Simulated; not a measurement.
# Gd₂TeO₂: which moments are parallel?

Gd₂TeO₂ (space group I4/mmm, No. 139). Collinear spins, PBEsol+U. Red arrows stand for moments up, blue ones for moments down; the arrows' direction in space is only a way to draw them. Other atoms are drawn small. Thin lines mark a cell that repeats in the calculation.

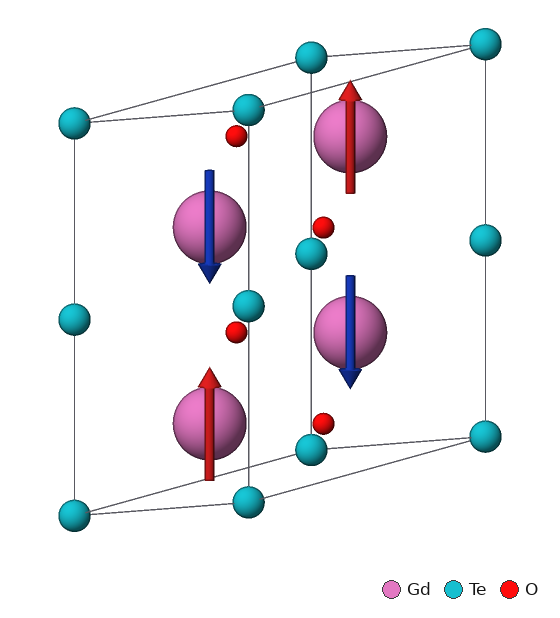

The Gd atoms carry 6.85 μB each, as the program attributes them to the atoms. Counted once each, as many moments point up as down, so the order is antiferromagnetic. Seen from any one Gd atom, of the 4 Gd at 3.59 Å, 2 are parallel and 2 antiparallel; of the 4 Gd at 3.96 Å, 2 are parallel and 2 antiparallel; the one Gd at 4.03 Å is antiparallel. One run doesn't tell whether another order has a lower energy.

Measured cost: 2.2 min on 4 threads of Arm Neoverse V2, shared host (SCF, PBEsol+U, spin-polarised, Gd2TeO2, 10 atoms, k-mesh 8×4×8, cutoff 420 eV).
